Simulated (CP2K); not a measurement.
# A workflow on C2H3Cl (ethene, chloro-)

We compute a geometry optimisation (singlet C2H3Cl, GFN1-xTB), then energy and forces (triplet C2H3Cl, GFN1-xTB), then a geometry optimisation (triplet C2H3Cl, GFN1-xTB), then energy and forces (singlet C2H3Cl, GFN1-xTB) of C2H3Cl and its partners. 

The calculation is run with CP2K 2026.2.

**The experiment to reproduce.**

NIST CCCBDB quotes, for the gas: dipole moment 1.45 D.

The session ends by setting its results against them.

## (1) Starting point

The species is C2H3Cl (6 atoms), typed as a singlet with charge 0. As SMILES, `C=CCl`. Geometry: relaxed at GFN2-xTB. The run starts from this shape.

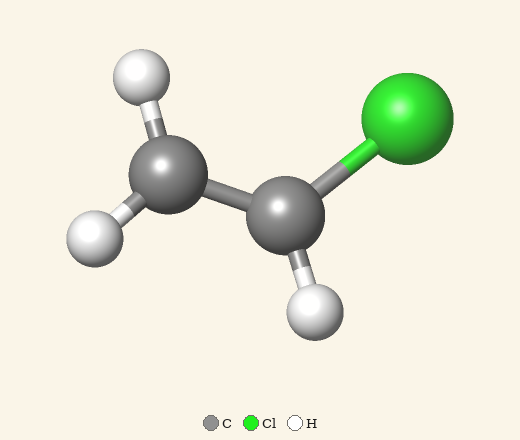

Viewed from a chosen angle; carbon grey, chlorine green, hydrogen white.

## (2) A structure relaxation at GFN1-xTB (run 1)

Input file qs.inp:

```
&GLOBAL
  PROJECT qs
  RUN_TYPE GEO_OPT
  PRINT_LEVEL LOW
&END GLOBAL

&FORCE_EVAL
  METHOD QUICKSTEP
  &DFT
    CHARGE 0
    MULTIPLICITY 1
    &QS
      METHOD XTB
      EPS_DEFAULT 1.0E-10
      &XTB
        GFN_TYPE 1
        CHECK_ATOMIC_CHARGES F
      &END XTB
    &END QS
    # no periodic images
    &POISSON
      PERIODIC NONE
      POISSON_SOLVER ANALYTIC
    &END POISSON
    &SCF
      SCF_GUESS ATOMIC
      EPS_SCF 1.0E-06
      MAX_SCF 100
      ADDED_MOS 2
      &DIAGONALIZATION
        ALGORITHM STANDARD
      &END DIAGONALIZATION
      &MIXING
        METHOD BROYDEN_MIXING
        ALPHA 0.4
        NBUFFER 8
      &END MIXING
      &SMEAR ON
        METHOD FERMI_DIRAC
        ELECTRONIC_TEMPERATURE [K] 300
      &END SMEAR
    &END SCF
    &PRINT
      &MOMENTS
        PERIODIC F
        REFERENCE COM
        MAX_MOMENT 1
      &END MOMENTS
      &MULLIKEN OFF
      &END MULLIKEN
      &HIRSHFELD OFF
      &END HIRSHFELD
    &END PRINT
  &END DFT
  &SUBSYS
    &CELL
      ABC [angstrom] 11.8 12.8 12.2
      PERIODIC NONE
    &END CELL
    &COORD
      SCALED T
      C    0.46067119   0.53059492   0.45863361
      C    0.53155763   0.51404336   0.54025000
      Cl   0.57483136   0.39117617   0.57922213
      H    0.42516864   0.46786445   0.41106311
      H    0.43548136   0.60882383   0.43754262
      H    0.56877203   0.57548945   0.58893689
    &END COORD
  &END SUBSYS
&END FORCE_EVAL

&MOTION
  &GEO_OPT
    OPTIMIZER BFGS
    MAX_ITER 100
    MAX_FORCE 4.5E-04
    RMS_FORCE 3.0E-04
  &END GEO_OPT
  &PRINT
    &TRAJECTORY
      &EACH
        GEO_OPT 1
      &END EACH
    &END TRAJECTORY
    &FORCES ON
      &EACH
        GEO_OPT 1
      &END EACH
    &END FORCES
    &RESTART OFF
    &END RESTART
    &RESTART_HISTORY OFF
    &END RESTART_HISTORY
  &END PRINT
&END MOTION
```

Launch:

```sh
$ OMP_NUM_THREADS=1 cp2k.psmp -i qs.inp > qs.out 2>&1
```

Standard output:

```text
CP2K| version string:                                       CP2K version 2026.2
 CP2K| Input file name                                                    qs.inp

[... 73 lines left out ...]
  Step     Update method      Time    Convergence         Total energy    Change
[... 42 lines left out ...]
 TB_DIPOLE| Moment [Debye]         -0.32514858       1.03324073      -0.29876565
[... 62 lines left out ...]
 TB_DIPOLE| Dipole type                                             non-periodic
[... 52 lines left out ...]
  Step     Update method      Time    Convergence         Total energy    Change
[... 34 lines left out ...]
 TB_DIPOLE| Moment [Debye]         -0.31442783       1.02113974      -0.28833155
[... 72 lines left out ...]
  Repulsive potential energy:                                   0.11226434265415
[... 31 lines left out ...]
 OPT| Convergence limit for maximum step size                       0.0030000000
[... 59 lines left out ...]
  *** SCF run converged in    15 steps ***
[... 17 lines left out ...]
 TB_DIPOLE| Derivative [a.u.]       0.00000000       0.00000000       0.00000000
[... 29 lines left out ...]
 -------------------------------------------------------------------------------
```

Run time: 0.73 s. Hardware: 1 thread of Arm Neoverse N1, shared host; peak memory 0.15 GiB.

The path in brief:

```
step  energy from the first frame kept (eV)  largest force (eV/Å)
   1                                 0.0000                0.0630
   2                                -0.0002                0.0280
   3                                -0.0002                0.0094
   4                                -0.0002                0.0094
```

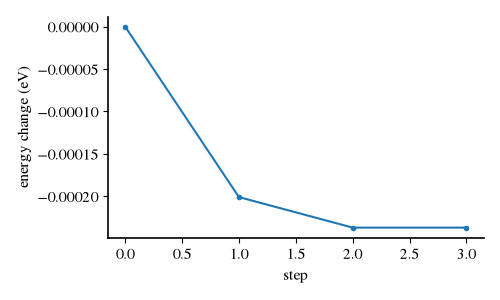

Energy along the run.

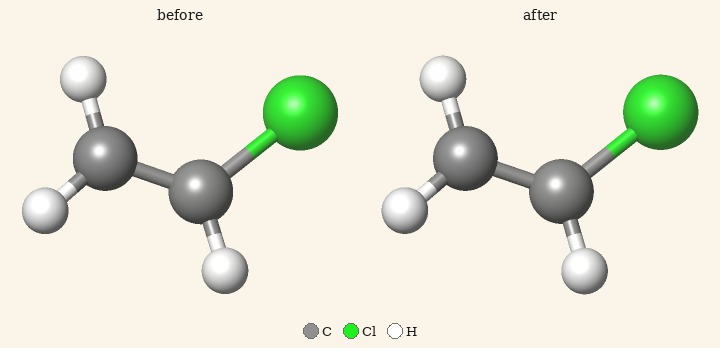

Before and after, at one scale.

After the run. Bond lengths: C1–C2 1.320 Å, C2–Cl3 1.720 Å, C1–H4 1.081 Å, C1–H5 1.081 Å, C2–H6 1.083 Å. Angles: C1–C2–Cl3 123.0°, C1–C2–H6 122.9°, Cl3–C2–H6 114.1°, C2–C1–H4 122.4°, C2–C1–H5 121.0°, H4–C1–H5 116.6°.

## (3) The triplet: energy and forces at GFN1-xTB (run 2)

Input file qs.inp:

```
&GLOBAL
    PROJECT_NAME qs
    RUN_TYPE ENERGY_FORCE
    PRINT_LEVEL MEDIUM
&END

&FORCE_EVAL
    METHOD Quickstep
    &DFT
        CHARGE 0
        MULTIPLICITY 3
        LSD T
        &QS
            METHOD XTB
            EPS_DEFAULT 1.0E-10
            &XTB
                GFN_TYPE 1
                CHECK_ATOMIC_CHARGES F
            &END
        &END
        &POISSON
            PERIODIC NONE
            POISSON_SOLVER ANALYTIC
        &END
        &SCF
            SCF_GUESS ATOMIC
            EPS_SCF 1.0E-06
            MAX_SCF 50
            &OT ON
                MINIMIZER CG
                PRECONDITIONER FULL_ALL
            &END
            &OUTER_SCF
                EPS_SCF 1.0E-06
                MAX_SCF 8
            &END
        &END
        ! extra output
        &PRINT
            &MOMENTS
                PERIODIC F
                REFERENCE COM
                MAX_MOMENT 1
            &END
            &MO_CUBES
                NLUMO 1
                NHOMO -1
                WRITE_CUBE F
            &END
            &HIRSHFELD OFF
            &END
        &END
    &END
    ! atoms, cell and kinds
    &SUBSYS
        &CELL
            ABC [angstrom] 11.8 12.8 12.2
            PERIODIC NONE
        &END
        &COORD
            SCALED T
            C    0.46083792   0.53073215   0.45901824
            C    0.53205225   0.51377043   0.54054758
            Cl   0.57510742   0.39081168   0.57923086
            H    0.42489258   0.46800973   0.41096176
            H    0.43553623   0.60918832   0.43715102
            H    0.56854784   0.57619426   0.58903824
        &END
    &END
    ! extra output
    &PRINT
        &FORCES ON
        &END
    &END
&END
```

Launch:

```sh
$ OMP_NUM_THREADS=1 cp2k.psmp -i qs.inp -o qs.out
```

Standard output:

```text
CP2K| version string:                                       CP2K version 2026.2
 CP2K| Input file name                                                    qs.inp

[... 52 lines left out ...]
 xTB| tblite SCC mixer weight factor:                                  1.000E-02
[... 155 lines left out ...]
  Core Hamiltonian energy:                                     -9.98667711532341
[... 2 lines left out ...]
  DFTB3 3rd order energy:                                      -0.00004681715313
[... 5 lines left out ...]
  outer SCF iter =    1 RMS gradient =   0.20E-06 energy =         -9.8754313082
[... 14 lines left out ...]
 TB_DIPOLE| Ref. Point [Bohr]      12.04343044      10.86275227      12.53822527
[... 2 lines left out ...]
 TB_DIPOLE| Derivative [a.u.]       0.00000000       0.00000000       0.00000000
[... 75 lines left out ...]
 -------------------------------------------------------------------------------
```

Wall time 0.75 s (1 thread of Arm Neoverse N1, shared host); peak memory 0.15 GiB.

## (4) The triplet: a geometry optimisation at GFN1-xTB (run 3)

Input file mol.inp:

```
&GLOBAL
  PROJECT_NAME mol
  RUN_TYPE GEO_OPT
  PRINT_LEVEL LOW
&END
&MOTION
  &GEO_OPT
    OPTIMIZER BFGS
    MAX_ITER 100
    MAX_FORCE 4.5E-04
    RMS_FORCE 3.0E-04
  &END
  &PRINT
    &TRAJECTORY
      &EACH
        GEO_OPT 1
      &END
    &END
    &FORCES ON
      &EACH
        GEO_OPT 1
      &END
    &END
    &RESTART OFF
    &END
    &RESTART_HISTORY OFF
    &END
  &END
&END
&FORCE_EVAL
  METHOD QUICKSTEP
  &DFT
    MULTIPLICITY 3
    UNRESTRICTED_KOHN_SHAM T
    &QS
      METHOD XTB
      EPS_DEFAULT 1.0E-10
      &XTB
        GFN_TYPE 1
        CHECK_ATOMIC_CHARGES F
      &END
    &END
    &POISSON
      PERIODIC NONE
      POISSON_SOLVER ANALYTIC
    &END
    &SCF
      SCF_GUESS ATOMIC
      EPS_SCF 1.0E-06
      MAX_SCF 50
      &OT
        MINIMIZER CG
        PRECONDITIONER FULL_ALL
      &END
      &OUTER_SCF
        EPS_SCF 1.0E-06
        MAX_SCF 8
      &END
    &END
    &PRINT
      &MOMENTS
        PERIODIC F
        REFERENCE COM
        MAX_MOMENT 1
      &END
      &MULLIKEN OFF
      &END
      &HIRSHFELD OFF
      &END
    &END
  &END
  &SUBSYS
    &CELL
      ABC 11.8 12.8 12.2
      PERIODIC NONE
    &END
    &COORD
      SCALED T
      C    0.46083792   0.53073215   0.45901824
      C    0.53205225   0.51377043   0.54054758
      Cl   0.57510742   0.39081168   0.57923086
      H    0.42489258   0.46800973   0.41096176
      H    0.43553623   0.60918832   0.43715102
      H    0.56854784   0.57619426   0.58903824
    &END
  &END
&END
```

Launch:

```sh
$ OMP_NUM_THREADS=1 cp2k.psmp -i mol.inp -o mol.out
```

Standard output:

```text
CP2K| version string:                                       CP2K version 2026.2
 CP2K| Input file name                                                   mol.inp

[... 164 lines left out ...]
  *** SCF run converged in     7 steps ***
[... 290 lines left out ...]
 TB_DIPOLE| Ref. Point [Bohr]      12.05047653      10.85671303      12.54799696
[... 304 lines left out ...]
 OPT| Maximum gradient is converged                                           NO
[... 336 lines left out ...]
  Total energy:                                                -9.90038373999111
[... 304 lines left out ...]
  Repulsive potential energy:                                   0.06900490537069
[... 289 lines left out ...]
 TB_DIPOLE| Moment [Debye]          0.03333775       0.50275255      -0.38595323
[... 306 lines left out ...]
 OPT| RMS gradient is converged                                               NO
[... 333 lines left out ...]
  outer SCF loop converged in   1 iterations or    9 steps
[... 293 lines left out ...]
 TB_DIPOLE| Derivative [a.u.]       0.00000000       0.00000000       0.00000000
[... 29 lines left out ...]
 -------------------------------------------------------------------------------
```

It took 9.3 s on 1 thread of Arm Neoverse N1, shared host; peak memory 0.15 GiB.

The path in brief:

```
step  energy from the first frame kept (eV)  largest force (eV/Å)
   1                                 0.0000                2.9453
   3                                -0.0949                0.1383
   5                                -0.0953                0.0269
   7                                -0.0965                0.1526
   9                                -0.0967                0.1476
  11                                 0.0674                1.5856
  13                                -0.0993                0.2107
  15                                -0.1040                0.2613
  17                                -0.0402                2.4027
  19                                -0.1531                0.4959
  21                                -0.3597                0.6738
  23                                -0.5708                1.5705
  25                                -0.6758                0.9620
  27                                -0.7106                0.7824
  29                                -0.7300                0.2622
  31                                -0.7558                0.1386
  33                                -0.7571                0.0513
  35                                -0.7572                0.0184
```

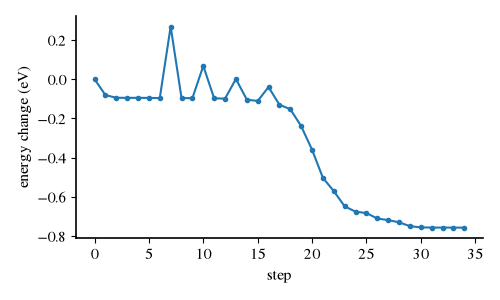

Energy along the run.

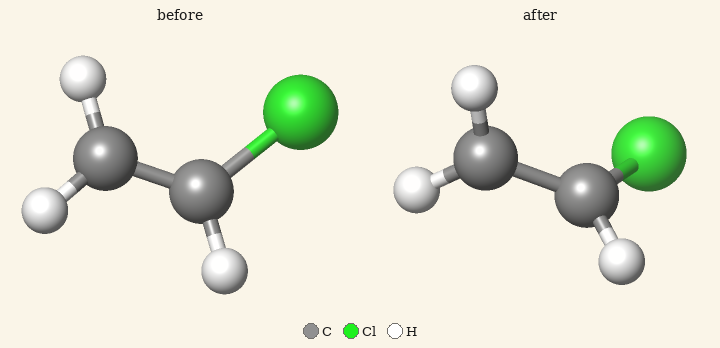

Before and after, at one scale.

After the run. Bond lengths: C1–C2 1.426 Å, C2–Cl3 1.719 Å, C1–H4 1.083 Å, C1–H5 1.085 Å, C2–H6 1.081 Å. Angles: C1–C2–Cl3 120.5°, C1–C2–H6 123.2°, Cl3–C2–H6 115.0°, C2–C1–H4 121.4°, C2–C1–H5 121.8°, H4–C1–H5 116.0°.

## (5) Energy and gradient at GFN1-xTB (run 4)

Input file mol.inp:

```
&force_eval
  method Quickstep
  &dft
    # Quickstep
    &qs
      method XTB
      eps_default 1.0E-10
      &xtb
        gfn_type 1
        check_atomic_charges F
      &end xtb
    &end qs
    # cluster boundary conditions
    &poisson
      periodic NONE
      poisson_solver ANALYTIC
    &end poisson
    # SCF settings
    &scf
      scf_guess ATOMIC
      eps_scf 1.0E-06
      max_scf 100
      added_mos 2
      &diagonalization
        algorithm STANDARD
      &end diagonalization
      &mixing
        method BROYDEN_MIXING
        alpha 0.4
        nbuffer 8
      &end mixing
      &smear ON
        method FERMI_DIRAC
        electronic_temperature [K] 300
      &end smear
    &end scf
    &print
      &moments
        periodic F
        reference COM
        max_moment 1
      &end moments
      &mo ON
        energies T
        occupation_numbers T
        ndigits 6
        &each
          qs_scf 0
        &end each
        add_last NUMERIC
      &end mo
      &hirshfeld OFF
      &end hirshfeld
    &end print
  &end dft
  &subsys
    # vacuum box
    &cell
      abc 12.5 12.1 13.2
      periodic NONE
    &end cell
    &coord
      SCALED T
      C    0.47643868   0.54076008   0.45131277
      C    0.53977820   0.51979298   0.53912087
      Cl   0.50725060   0.41374860   0.62017330
      H    0.49296444   0.50026380   0.37982670
      H    0.40177428   0.58625140   0.45546489
      H    0.59822572   0.57756992   0.56800451
    &end coord
  &end subsys
  &print
    &forces ON
    &end forces
  &end print
&end force_eval
&global
  project mol
  run_type ENERGY_FORCE
  print_level MEDIUM
&end global
```

Launch:

```sh
$ OMP_NUM_THREADS=1 cp2k.psmp mol.inp > mol.out
```

Standard output:

```text
CP2K| version string:                                       CP2K version 2026.2
 CP2K| Input file name                                                   mol.inp

[... 50 lines left out ...]
 xTB| tblite SCC mixer min weight:                                     1.000E+00
[... 1 line left out ...]
 xTB| tblite SCC mixer weight factor:                                  1.000E-02
[... 237 lines left out ...]
  Core Hamiltonian energy:                                     -9.96994922269393
[... 1 line left out ...]
  Electronic energy:                                            0.00857555339320
[... 1 line left out ...]
  Dispersion energy:                                           -0.00144610025494
[... 2 lines left out ...]
  Fermi energy:                                                -0.34914525584333
[... 2 lines left out ...]
  Total energy (extrapolated to T->0):                         -9.87698772151158
[... 5 lines left out ...]
 *  \___/     SCF run NOT converged. To continue the calculation regardless,   *
 *    |             please set the keyword IGNORE_CONVERGENCE_FAILURE.         *
[... 5 lines left out ...]
 ===== Routine Calling Stack =====

            4 scf_env_do_scf
            3 qs_energies
            2 qs_forces
            1 CP2K

Program received signal SIGABRT: Process abort signal.

Backtrace for this error:
#0  0x4c7264a6f957 in ???
#1  0x4c7285324cac in __pthread_kill_implementation
#2  0x4c72852cbfb7 in raise
#3  0x4c72852b5d37 in abort
#4  0x4c7265142d83 in ???
#5  0x4c7265144297 in ???
#6  0x4c72660199ab in ???
#7  0x4c7266023c7b in ???
#8  0x4c7265e9555b in ???
#9  0x4c7264d24d13 in ???
#10  0x4c7264b1a0cf in ???
#11  0x4c72653f745f in ???
#12  0x4c72653f9d0b in ???
#13  0x4c7264b10db3 in ???
#14  0x4c7264b0ef13 in ???
#15  0x4c72852b6573 in __libc_start_call_main
#16  0x4c72852b6657 in __libc_start_main_impl
#17  0x4c7264b0f06f in ???
#18  0xffffffffffffffff in ???
```

Run time: 0.65 s. Hardware: 1 thread of Arm Neoverse N1, shared host; peak memory 0.15 GiB.

The iterations ended before the threshold was met.

## (6) What came out

| quantity | value |
| --- | --- |
| run 1, GFN1-xTB: total energy at the end | -10.05877 Eh |
| run 1, GFN1-xTB: dipole moment (from atomic charges alone) | 1.11 D |
| run 1, GFN1-xTB: dispersion energy | -3.79 kJ/mol |
| triplet, run 2: total energy | -9.87543 Eh |
| triplet, run 2: dipole moment (from atomic charges alone) | 0.19 D |
| triplet, run 2: HOMO energy (highest over α and β) | -6.49 eV |
| triplet, run 2: dispersion energy | -3.79 kJ/mol |
| triplet, run 2: largest force on an atom | 10.585 eV/Å |
| triplet, run 3: total energy at the end | -9.93069 Eh |
| triplet, run 3: dipole moment (from atomic charges alone) | 0.85 D |
| triplet, run 3: dispersion energy | -3.80 kJ/mol |
| run 4, GFN1-xTB | no result (not converged) |

In words: The optimisation (run 1, GFN1-xTB) took 3 steps and changed the energy by -0.003 eV. The measured dipole moment is 1.45 D (NIST CCCBDB); the computed value is 0.34 D (24 %) too low. The optimisation (triplet, run 3) took 34 steps and changed the energy by -1.504 eV. 1 of the 4 runs gave no usable result.
